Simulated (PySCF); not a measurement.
# CH₂S: NMR shifts, electronic excitations and K edges in gas and solvents

Aim: compute the NMR shifts, electronic excitations and K edges of CH₂S (`C=S`), and see what a dielectric continuum does where one was used.

Computed with PySCF 2.14.0, with density-fitted response routines of our own, on a single molecule, in the gas phase or a continuum. Atoms count from 0, in the outputs and in this text.

**Measured values to compare with.**

From NIST CCCBDB Release 22 (SRD 101), experimental dipoles, for the gas: dipole moment 1.647 D.

Analytical gradients for NEO-TDDFT (2021), arXiv:2105.05191, experiment column reports, for the gas: excitation to 3A(T1) 1.8 eV; excitation to 1A 2(S1) 2.03 eV.

From Loos, Scemama, Blondel, Garniron, Caffarel, Jacquemin (2018), arXiv:1807.02045, literature column, for the gas: excitation to 1B 2(n->4s) 5.85 eV; excitation to 1A 1(pi->pi*) 6.2 eV.

The runs below are set against these values where they give the same quantity.

### Step 1. Starting geometry

4 atoms, charge 0, multiplicity 1; geometry from: GFN2-xTB.

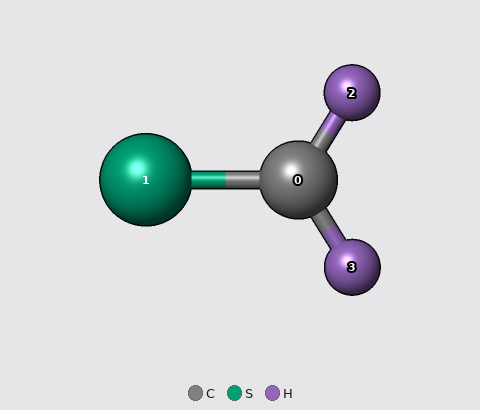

The starting geometry (carbon grey, sulfur teal, hydrogen purple), atoms numbered.

### Step 2. Optimising the geometry at PBE0-D3(BJ)/def2-SVP

What the job is given:

```
{"job": {"xc": "PBE0", "basis": "def2-SVP", "d3": "d3bj", "grid": 1, "kind": "geom"}, "charge": 0, "multiplicity": 1}
C     -0.114941     0.005328     0.002935
S      1.483938    -0.052156     0.134838
H     -0.612125     0.819079    -0.508706
H     -0.746638    -0.767478     0.421236
```

Run with:

```sh
OMP_NUM_THREADS=1 python probes_run.py task.json out
```

One launch serves the whole session: the jobs run in the order shown.

The program printed:

```text
step   0  E = -437.11579809  max force = 0.014127
step   1  E = -437.11632470  max force = 0.002764
step   2  E = -437.11633141  max force = 0.000440
optimisation converged
```

Run time: 4.6 s. Hardware: 1 thread, shared host.

Relaxation path:

```csv
step,energy from step 0 (eV),largest force component (eV/Å)
0,0.0000,0.7264
1,-0.0143,0.1421
2,-0.0145,0.0226
```

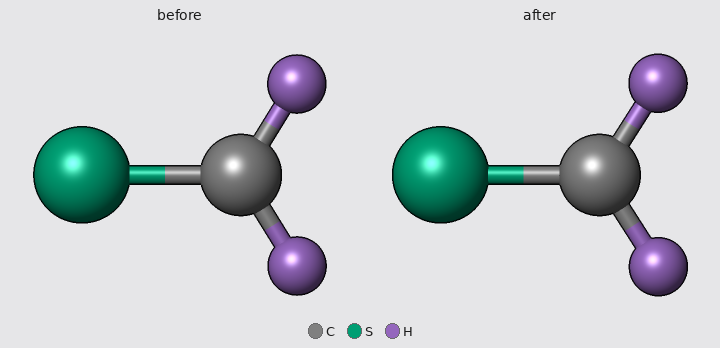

The geometry before (left) and after (right).

Distances of close pairs at the start and the end, largest changes first:

```csv
bond,before (Å),after (Å),change (Å)
C0–H2,1.082,1.102,+0.020
C0–H3,1.082,1.102,+0.020
C0–S1,1.605,1.606,+0.001
```

The end geometry stands in the next job.

```csv
at the end point,value
point group (found at 0.08 Å tolerance),C2v
"rotational constants (GHz, main isotopes)","290.2, 17.751, 16.728"
dipole moment (D),1.68
```

### Step 3. Shielding tensors: PBE0/pcSseg-1 in methanol

What the job is given:

```
{"job": {"kind": "nmr", "xc": "PBE0", "basis": "pcSseg-1", "solvent": "methanol", "pop": true}, "charge": 0, "multiplicity": 1}
C     -0.099465     0.000923    -0.003324
S      1.500005    -0.055991     0.129669
H     -0.620386     0.821785    -0.521972
H     -0.757071    -0.777350     0.416261
```

With the program's defaults for keys left out, this is: GIAO PBE0/pcSseg-1 NMR shielding, non-relativistic, IEF-PCM methanol.

The program printed:

```text
coarse grid: 3952 points
cycle   1  E = -437.2282069418  dE =  7.441e-02  |g| = 1.541e-01  |ddm| = 1.836e+00
cycle   2  E = -437.2197711488  dE =  8.436e-03  |g| = 2.481e-01  |ddm| = 4.459e-01
cycle   3  E = -437.2366156239  dE = -1.684e-02  |g| = 2.965e-02  |ddm| = 2.274e-01
cycle   4  E = -437.2368266046  dE = -2.110e-04  |g| = 1.294e-02  |ddm| = 3.843e-02
cycle   5  E = -437.2368685234  dE = -4.192e-05  |g| = 6.913e-04  |ddm| = 1.042e-02
cycle   6  E = -437.2368686378  dE = -1.144e-07  |g| = 2.263e-04  |ddm| = 1.553e-03
final grid: 33704 points
cycle   7  E = -437.2510984044  dE = -2.313e-07  |g| = 6.868e-03  |ddm| = 1.286e-02
cycle   8  E = -437.2510708213  dE =  2.758e-05  |g| = 1.218e-02  |ddm| = 1.500e-02
cycle   9  E = -437.2511109689  dE = -4.015e-05  |g| = 2.484e-04  |ddm| = 9.806e-03
cycle  10  E = -437.2511109834  dE = -1.456e-08  |g| = 7.101e-05  |ddm| = 2.907e-04
cycle  11  E = -437.2511109846  dE = -1.194e-09  |g| = 2.401e-05  |ddm| = 6.012e-05
cycle  12  E = -437.2511109848  dE = -1.661e-10  |g| = 3.037e-06  |ddm| = 3.074e-05
converged SCF energy = -437.2511109848

GIAO shielding tensors (ppm)
atom      isotropic    diamagn.    paramagn.     s11        s22        s33       span
  0 C      -89.393     256.434    -345.827   -246.511   -182.135    160.467    406.978
  1 S     -682.039    1056.301   -1738.341  -2368.398   -508.631    830.911   3199.310
  2 H       19.527      28.721      -9.194     13.553     21.620     23.408      9.855
  3 H       19.517      28.705      -9.188     13.542     21.634     23.375      9.833
```

Wall time 6.1 s (1 thread, shared host).

The references, computed at this level on geometries of the same kind, shield at (ppm): 1H TMS 31.24, 13C TMS 185.5, 33S CS2 495. Their shielding less the atom's gives the shift. The references are single molecules in the same continuum. Atoms listed in one row are averaged.

```csv
atoms,environment,σ (ppm),δ (ppm)
C0,thiocarbonyl carbon,-89.4,274.9
"H2, H3",hydrogen on a thiocarbonyl carbon,19.52,11.72
S1,thione sulfur,-682,1177
```

The run also stored atomic charges by several schemes (e):

```csv
atoms,Mulliken,IAO,Hirshfeld,ESP fit
C0,-0.24,-0.32,-0.01,-0.05
S1,-0.15,-0.03,-0.13,-0.23
```

Mulliken charges:

```csv
atom,value (e)
C0,-0.24
S1,-0.15
H2,0.19
H3,0.19
```

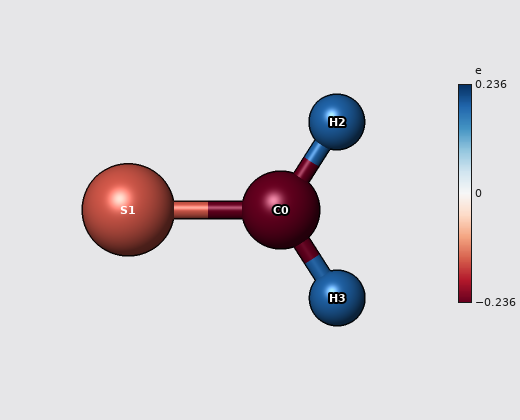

Mulliken charges, as colours on the atoms.

Mayer bond orders: C0–S1 1.91.

### Step 4. Nuclear shieldings: PBE0/pcSseg-1 in tetrahydrofuran

What the job is given:

```
{"job": {"kind": "nmr", "xc": "PBE0", "basis": "pcSseg-1", "solvent": "tetrahydrofuran", "pop": false}, "charge": 0, "multiplicity": 1}
C     -0.099465     0.000923    -0.003324
S      1.500005    -0.055991     0.129669
H     -0.620386     0.821785    -0.521972
H     -0.757071    -0.777350     0.416261
```

With the program's defaults for keys left out, this is: GIAO PBE0/pcSseg-1 NMR shielding, non-relativistic, IEF-PCM tetrahydrofuran.

The program printed:

```text
coarse grid: 3952 points
cycle   1  E = -437.2270453168  dE =  7.556e-02  |g| = 1.571e-01  |ddm| = 1.836e+00
cycle   2  E = -437.2170246562  dE =  1.002e-02  |g| = 2.612e-01  |ddm| = 4.614e-01
cycle   3  E = -437.2359069334  dE = -1.888e-02  |g| = 3.038e-02  |ddm| = 2.399e-01
cycle   4  E = -437.2361286712  dE = -2.217e-04  |g| = 1.336e-02  |ddm| = 3.992e-02
cycle   5  E = -437.2361733597  dE = -4.469e-05  |g| = 7.420e-04  |ddm| = 1.054e-02
cycle   6  E = -437.2361734765  dE = -1.168e-07  |g| = 2.602e-04  |ddm| = 1.428e-03
final grid: 33704 points
cycle   7  E = -437.2504076270  dE =  7.380e-08  |g| = 6.965e-03  |ddm| = 1.291e-02
cycle   8  E = -437.2503774851  dE =  3.014e-05  |g| = 1.257e-02  |ddm| = 1.542e-02
cycle   9  E = -437.2504205404  dE = -4.306e-05  |g| = 2.623e-04  |ddm| = 1.024e-02
cycle  10  E = -437.2504205575  dE = -1.713e-08  |g| = 6.581e-05  |ddm| = 2.981e-04
cycle  11  E = -437.2504205585  dE = -9.849e-10  |g| = 2.413e-05  |ddm| = 5.811e-05
converged SCF energy = -437.2504205585

GIAO shielding tensors (ppm)
atom      isotropic    diamagn.    paramagn.     s11        s22        s33       span
  0 C      -87.527     256.477    -344.004   -244.833   -177.353    159.606    404.439
  1 S     -711.403    1056.214   -1767.617  -2447.608   -517.879    831.279   3278.888
  2 H       19.561      28.814      -9.253     13.695     21.665     23.322      9.626
  3 H       19.551      28.798      -9.247     13.684     21.680     23.288      9.603
```

It took 3 s on 1 thread, shared host.

Key values: δ C0 272.8, S1 1207, H2 11.69 ppm (means over like atoms).

### Step 5. Ultraviolet spectrum: CAM-B3LYP/def2-SVPD

What the job is given:

```
{"job": {"kind": "uv", "xc": "CAM-B3LYP", "basis": "def2-SVPD", "dynamic": true, "nstates": 6, "ntriplets": 0}, "charge": 0, "multiplicity": 1}
C     -0.099465     0.000923    -0.003324
S      1.500005    -0.055991     0.129669
H     -0.620386     0.821785    -0.521972
H     -0.757071    -0.777350     0.416261
```

Method: TDDFT CAM-B3LYP/def2-SVPD, vertical, gas phase, core orbitals frozen in the response.

The program printed:

```text
coarse grid: 3952 points
cycle   1  E = -437.2239949485  dE =  7.098e-02  |g| = 2.732e-01  |ddm| = 2.185e+00
cycle   2  E = -437.1977603251  dE =  2.623e-02  |g| = 4.445e-01  |ddm| = 7.525e-01
cycle   3  E = -437.2523151687  dE = -5.455e-02  |g| = 2.788e-02  |ddm| = 4.135e-01
cycle   4  E = -437.2525870226  dE = -2.719e-04  |g| = 9.986e-03  |ddm| = 6.569e-02
cycle   5  E = -437.2526203719  dE = -3.335e-05  |g| = 2.280e-03  |ddm| = 1.713e-02
cycle   6  E = -437.2526229278  dE = -2.556e-06  |g| = 9.292e-04  |ddm| = 4.322e-03
final grid: 33704 points
cycle   7  E = -437.2962284328  dE = -4.786e-06  |g| = 2.165e-03  |ddm| = 1.278e-02
cycle   8  E = -437.2962271656  dE =  1.267e-06  |g| = 3.143e-03  |ddm| = 5.230e-03
cycle   9  E = -437.2962298286  dE = -2.663e-06  |g| = 1.292e-04  |ddm| = 2.959e-03
cycle  10  E = -437.2962298363  dE = -7.764e-09  |g| = 8.616e-05  |ddm| = 2.790e-04
cycle  11  E = -437.2962298390  dE = -2.666e-09  |g| = 2.064e-05  |ddm| = 1.560e-04
cycle  12  E = -437.2962298392  dE = -2.040e-10  |g| = 3.294e-06  |ddm| = 4.357e-05
converged SCF energy = -437.2962298392

Static polarisability (au): isotropic 33.964, principal 25.957 30.905 45.030

Singlet excitations
state   eV       nm        f      main configurations
  1   2.2146    559.8   0.00000   H->L 1.00
  2   6.2591    198.1   0.01533   H->L+1 0.94
  3   6.3938    193.9   0.20127   H-1->L 0.94
  4   6.7749    183.0   0.06836   H->L+2 0.96
  5   6.8425    181.2   0.00354   H-2->L 0.97
  6   7.2890    170.1   0.05987   H->L+3 0.98
```

It took 4.9 s on 1 thread, shared host.

Frontier orbitals and where they lie:

```csv
orbital,eV,atoms
HOMO−3,-14.62,"C0 51 %, H3 19 %, H2 19 %"
HOMO−2,-12.75,"S1 64 %, C0 30 %"
HOMO−1,-10.57,"S1 53 %, C0 40 %"
HOMO,-8.11,"S1 76 %, C0 17 %"
LUMO,-1.44,"S1 47 %, C0 44 %, H3 4 %"
LUMO+1,1.35,"S1 60 %, C0 18 %, H3 11 %"
LUMO+2,1.94,"S1 90 %, C0 7 %"
```

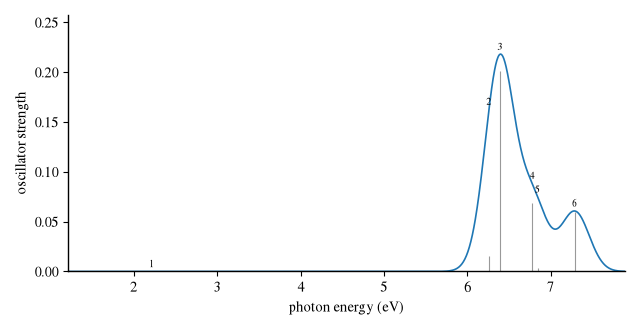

Absorption spectrum from the 6 singlet states computed; above the last one it falls off for lack of states. Lines are broadened to a width of 0.40 eV (Gaussian).

Ground-state properties from the same run:

```csv
property,computed,measured
dipole moment (D),1.81,1.65
polarisability (Å³),5.03,–
HOMO–LUMO gap (eV),6.67,–
−ε(HOMO) (eV),8.11,–
C6 with itself (au),406,–
```

Measured: gas; NIST CCCBDB Release 22 (SRD 101), experimental dipoles.

Measured excitation energies, for comparison:

```csv
state,eV,kind
3A(T1),1.80,0-0 transition
1A_2(S1),2.03,0-0 transition
1B_2(n->4s),5.85,band maximum or as reported
1A_1(pi->pi*),6.20,band maximum or as reported
```

Sources: gas; Analytical gradients for NEO-TDDFT (2021), arXiv:2105.05191, experiment column; gas; Loos, Scemama, Blondel, Garniron, Caffarel, Jacquemin (2018), arXiv:1807.02045, literature column.

### Step 6. Excited states and response: CAM-B3LYP/def2-SVPD in methanol

What the job is given:

```
{"job": {"kind": "uv", "xc": "CAM-B3LYP", "basis": "def2-SVPD", "solvent": "methanol", "nstates": 6, "ntriplets": 0}, "charge": 0, "multiplicity": 1}
C     -0.099465     0.000923    -0.003324
S      1.500005    -0.055991     0.129669
H     -0.620386     0.821785    -0.521972
H     -0.757071    -0.777350     0.416261
```

Level: TDDFT CAM-B3LYP/def2-SVPD, vertical, IEF-PCM methanol (non-equilibrium linear response), core orbitals frozen in the response.

The program printed:

```text
coarse grid: 3952 points
cycle   1  E = -437.2357948963  dE =  5.935e-02  |g| = 2.398e-01  |ddm| = 2.183e+00
cycle   2  E = -437.2275248915  dE =  8.270e-03  |g| = 3.350e-01  |ddm| = 6.709e-01
cycle   3  E = -437.2567980803  dE = -2.927e-02  |g| = 2.058e-02  |ddm| = 3.197e-01
cycle   4  E = -437.2569516327  dE = -1.536e-04  |g| = 8.387e-03  |ddm| = 4.940e-02
cycle   5  E = -437.2569756159  dE = -2.398e-05  |g| = 1.896e-03  |ddm| = 1.505e-02
cycle   6  E = -437.2569776301  dE = -2.014e-06  |g| = 6.729e-04  |ddm| = 3.864e-03
final grid: 33704 points
cycle   7  E = -437.3005483659  dE = -5.259e-06  |g| = 1.764e-03  |ddm| = 1.268e-02
cycle   8  E = -437.3005480068  dE =  3.591e-07  |g| = 2.310e-03  |ddm| = 4.519e-03
cycle   9  E = -437.3005493890  dE = -1.382e-06  |g| = 1.265e-04  |ddm| = 2.156e-03
cycle  10  E = -437.3005493998  dE = -1.084e-08  |g| = 8.030e-05  |ddm| = 2.791e-04
cycle  11  E = -437.3005494024  dE = -2.594e-09  |g| = 1.823e-05  |ddm| = 1.855e-04
cycle  12  E = -437.3005494026  dE = -2.325e-10  |g| = 2.378e-06  |ddm| = 5.397e-05
converged SCF energy = -437.3005494026

Static polarisability (au): isotropic 46.424, principal 34.524 42.330 62.419

Singlet excitations
state   eV       nm        f      main configurations
  1   2.3691    523.3   0.00000   H->L 1.00
  2   6.2855    197.3   0.26234   H-1->L 0.94
  3   6.3711    194.6   0.06041   H->L+1 0.87, H->L+2 0.10
  4   6.6819    185.6   0.05302   H->L+2 0.88, H->L+1 0.09
  5   6.8596    180.7   0.00417   H-2->L 0.97
  6   7.3581    168.5   0.04961   H->L+3 0.97
```

Wall time 4.7 s (1 thread, shared host).

Key values: HOMO -8.16 eV, LUMO -1.34 eV; lowest singlet 2.37 eV.

### Step 7. TDDFT and polarisability: CAM-B3LYP/def2-SVPD in tetrahydrofuran

What the job is given:

```
{"job": {"kind": "uv", "xc": "CAM-B3LYP", "basis": "def2-SVPD", "solvent": "tetrahydrofuran", "nstates": 6, "ntriplets": 0}, "charge": 0, "multiplicity": 1}
C     -0.099465     0.000923    -0.003324
S      1.500005    -0.055991     0.129669
H     -0.620386     0.821785    -0.521972
H     -0.757071    -0.777350     0.416261
```

Method: TDDFT CAM-B3LYP/def2-SVPD, vertical, IEF-PCM tetrahydrofuran (non-equilibrium linear response), core orbitals frozen in the response.

The program printed:

```text
coarse grid: 3952 points
cycle   1  E = -437.2341640790  dE =  6.096e-02  |g| = 2.437e-01  |ddm| = 2.183e+00
cycle   2  E = -437.2242461132  dE =  9.918e-03  |g| = 3.479e-01  |ddm| = 6.754e-01
cycle   3  E = -437.2560441174  dE = -3.180e-02  |g| = 2.172e-02  |ddm| = 3.296e-01
cycle   4  E = -437.2562111461  dE = -1.670e-04  |g| = 8.666e-03  |ddm| = 5.218e-02
cycle   5  E = -437.2562366464  dE = -2.550e-05  |g| = 1.969e-03  |ddm| = 1.512e-02
cycle   6  E = -437.2562387890  dE = -2.143e-06  |g| = 7.086e-04  |ddm| = 3.993e-03
final grid: 33704 points
cycle   7  E = -437.2998155959  dE = -5.208e-06  |g| = 1.812e-03  |ddm| = 1.270e-02
cycle   8  E = -437.2998151482  dE =  4.477e-07  |g| = 2.403e-03  |ddm| = 4.587e-03
cycle   9  E = -437.2998166544  dE = -1.506e-06  |g| = 1.222e-04  |ddm| = 2.243e-03
cycle  10  E = -437.2998166640  dE = -9.606e-09  |g| = 8.005e-05  |ddm| = 2.604e-04
cycle  11  E = -437.2998166665  dE = -2.500e-09  |g| = 1.799e-05  |ddm| = 1.753e-04
cycle  12  E = -437.2998166667  dE = -2.118e-10  |g| = 2.460e-06  |ddm| = 4.958e-05
converged SCF energy = -437.2998166667

Static polarisability (au): isotropic 44.024, principal 32.776 39.971 59.325

Singlet excitations
state   eV       nm        f      main configurations
  1   2.3371    530.5   0.00000   H->L 1.00
  2   6.2552    198.2   0.27156   H-1->L 0.94
  3   6.3433    195.5   0.05369   H->L+1 0.88, H->L+2 0.09
  4   6.6853    185.5   0.06017   H->L+2 0.89
  5   6.8488    181.0   0.00455   H-2->L 0.97
  6   7.3413    168.9   0.05134   H->L+3 0.97
```

Wall time 4.4 s (1 thread, shared host).

Key values: HOMO -8.14 eV, LUMO -1.35 eV; lowest singlet 2.34 eV.

### Step 8. Core excitations: BHandHLYP/def2-SVPD+aug-pcX-1+pcseg-1

What the job is given:

```
{"job": {"kind": "xas", "xc": "BHandHLYP", "basis": {"default": "aug-pcX-1", "H": "pcseg-1", "S": "def2-SVPD"}}, "charge": 0, "multiplicity": 1}
C     -0.099465     0.000923    -0.003324
S      1.500005    -0.055991     0.129669
H     -0.620386     0.821785    -0.521972
H     -0.757071    -0.777350     0.416261
```

Method: core-valence-separated TDA BHandHLYP/aug-pcX-1 H:pcseg-1 S:def2-SVPD, K edges, non-relativistic, gas phase.

The program printed:

```text
coarse grid: 3952 points
cycle   1  E = -437.2482647017  dE =  8.443e-02  |g| = 2.626e-01  |ddm| = 1.958e+00
cycle   2  E = -437.2285269920  dE =  1.974e-02  |g| = 4.023e-01  |ddm| = 6.614e-01
cycle   3  E = -437.2737289225  dE = -4.520e-02  |g| = 1.983e-02  |ddm| = 3.652e-01
cycle   4  E = -437.2738853650  dE = -1.564e-04  |g| = 8.349e-03  |ddm| = 5.423e-02
cycle   5  E = -437.2739087820  dE = -2.342e-05  |g| = 1.460e-03  |ddm| = 1.098e-02
cycle   6  E = -437.2739098418  dE = -1.060e-06  |g| = 7.699e-04  |ddm| = 2.954e-03
final grid: 33704 points
cycle   7  E = -437.3032424958  dE = -1.174e-05  |g| = 1.923e-03  |ddm| = 7.481e-03
cycle   8  E = -437.3032416955  dE =  8.003e-07  |g| = 2.591e-03  |ddm| = 3.291e-03
cycle   9  E = -437.3032434947  dE = -1.799e-06  |g| = 1.238e-04  |ddm| = 2.274e-03
cycle  10  E = -437.3032435020  dE = -7.267e-09  |g| = 8.493e-05  |ddm| = 2.611e-04
cycle  11  E = -437.3032435043  dE = -2.262e-09  |g| = 2.266e-05  |ddm| = 1.222e-04
cycle  12  E = -437.3032435045  dE = -2.659e-10  |g| = 3.056e-06  |ddm| = 5.387e-05
converged SCF energy = -437.3032435045

C K edge
   eV          f      from atoms
  281.539   0.07306   C0
  287.496   0.00491   C0
  288.110   0.03506   C0
  289.091   0.03093   C0
  289.315   0.00664   C0
  289.463   0.00905   C0
  290.299   0.00341   C0
  291.161   0.00204   C0
```

Run time: 2.4 s. Hardware: 1 thread, shared host.

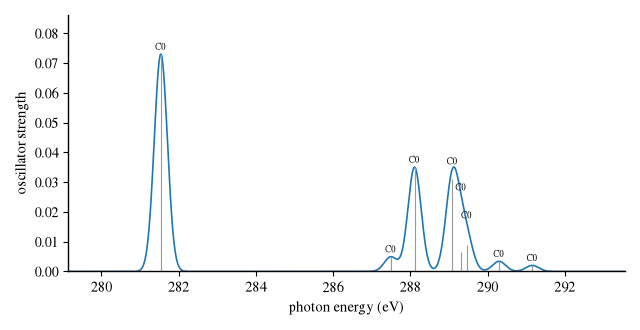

The C K edge. Lines are broadened to a width of 0.40 eV (Gaussian).

### Step 9. Side by side: NMR shifts

Shifts (ppm), means over like atoms, with basis size and wall time:

```csv
run,C0,H2,S1,functions,time
PBE0/pcSseg-1 in methanol,274.9,11.72,1177,51,6.1 s
PBE0/pcSseg-1 in tetrahydrofuran,272.8,11.69,1207,51,3 s
```

The continuum's effect on the ground state:

```csv
solvent,ε,polarisation energy (Eh),μ (D)
tetrahydrofuran,7.43,-0.0041,2.40
methanol,32.61,-0.0052,2.53
```

### Step 10. Run by run: electronic excitations

Excitations and ground-state properties, with basis size and wall time:

```csv
run,lowest singlet (eV),brightest (eV),f,gap (eV),α (Å³),μ (D),functions,time
CAM-B3LYP/def2-SVPD,2.21,6.39,0.201,6.67,5.03,1.81,63,4.9 s
CAM-B3LYP/def2-SVPD in methanol,2.37,6.29,0.262,6.82,6.88,2.59,63,4.7 s
CAM-B3LYP/def2-SVPD in tetrahydrofuran,2.34,6.26,0.272,6.80,6.52,2.46,63,4.4 s
```

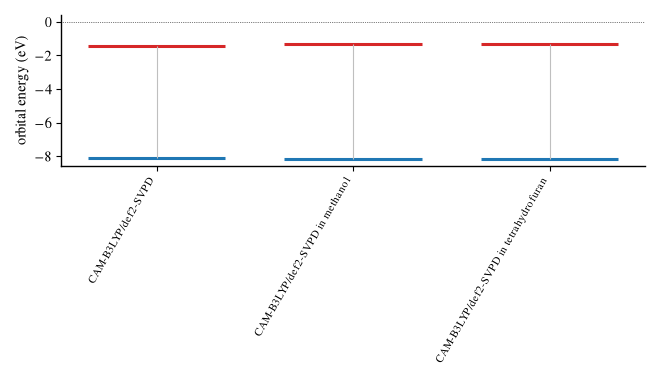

HOMO (blue) and LUMO (red) run by run.

The continuum's effect on the ground state:

```csv
solvent,ε,polarisation energy (Eh),μ (D)
tetrahydrofuran,7.43,-0.0044,2.46
methanol,32.61,-0.0055,2.59
```

### Step 11. Summary of results

| quantity | value |
| --- | --- |
| point group | C2v |
| rotational constants (main isotopes) | 290.18, 17.75, 16.73 GHz |
| 13C shifts against TMS (PBE0/pcSseg-1, methanol) | 274.9 ppm |
| 1H shifts against TMS (PBE0/pcSseg-1, methanol, means over atoms taken as alike) | 11.72 ppm |
| 33S shifts against CS2 (PBE0/pcSseg-1, methanol) | 1177 ppm |
| lowest singlet (CAM-B3LYP/def2-SVPD) | 2.21 eV (560 nm), f = 0.000 |
| brightest single state of those computed | state 3, 6.39 eV, f = 0.201 |
| C K edge | first line 281.54 eV, strongest 281.54 eV (f = 0.073) |
| range of the shift of S1 | 1177 to 1207 ppm |
| range of the lowest singlet | 2.21 to 2.37 eV |

In words: Relaxing lowered the energy by 0.015 eV in 2 steps; the close pair that moved most is C0–H2, from 1.082 to 1.102 Å. No frequency check was run at this level, so the end point may be a saddle. At PBE0/pcSseg-1: The widest tensor belongs to S1: span 3199 ppm, with a paramagnetic part of -1738 ppm. The lowest computed singlet (2.21 eV, vertical) stands against 2.03 eV for the lowest singlet in the measured list; the two are paired by order alone, not by symmetry. The first singlet state (HOMO→LUMO 1.00) lies at 2.21 eV and is dark; of the 6 states computed, the strongest absorption comes from state 3 at 6.39 eV. The dipole moment, 1.81 D, compares with 1.65 D measured. At the C edge the strongest single line lifts a 1s electron of C0 into LUMO (weight 0.92), and it is the first line. Absolute edge energies from this method are off by several eV; spacings are better. In ppm, S1 moves most: its shift spreads over 29 ppm, from 1177 (PBE0/pcSseg-1 in methanol) to 1207 (PBE0/pcSseg-1 in tetrahydrofuran). The continuum holds electrostatics alone: no hydrogen bonds to the solvent, and the gas-phase geometry is kept. The lowest singlet runs from 2.21 eV (CAM-B3LYP/def2-SVPD) to 2.37 eV (CAM-B3LYP/def2-SVPD in methanol), while the orbital gap spans 6.67 to 6.82 eV. The lowest state need not be the same one in every run.
